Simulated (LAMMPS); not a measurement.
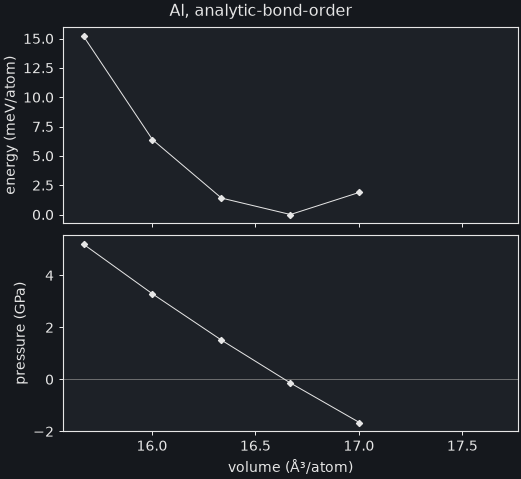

The figure shows the energy and pressure against volume for Al, space group P6_3/mmc (No. 194).

Cell as given: a = 2.812 Å, b = 2.812 Å, c = 4.867 Å, α = 90.00°, β = 90.00°, γ = 120.00°; 2 atoms.

How it was computed, with LAMMPS 22 Jul 2025 update 4: interatomic potential or force field; energies at scaled volumes of the given cell, shape and fractions fixed unless a setting frees them, counted from the fit's minimum, third-order Birch-Murnaghan fit.

| setting | value |
| --- | --- |
| method | analytic-bond-order |
| potentials | AlCu.bop.table |

The points at volume 17.34 Å³/atom and 17.67 Å³/atom are left out of the plot. What values does the calculation give there?

```
volume (Å³/atom)  energy (meV/atom)  pressure (GPa)
           17.34               6.84           -3.07
           17.67              14.59           -4.36
```

Limits of the calculation: shape and atomic fractions are frozen while scaling, which makes layered, chain and framework solids too stiff.

Run time: the LAMMPS run behind this needed 0.22 s (wall time) on one thread of Arm Neoverse N1. The command was `lmp -in in.lammps -log none -nocite`. The host was shared, so the time is rough.
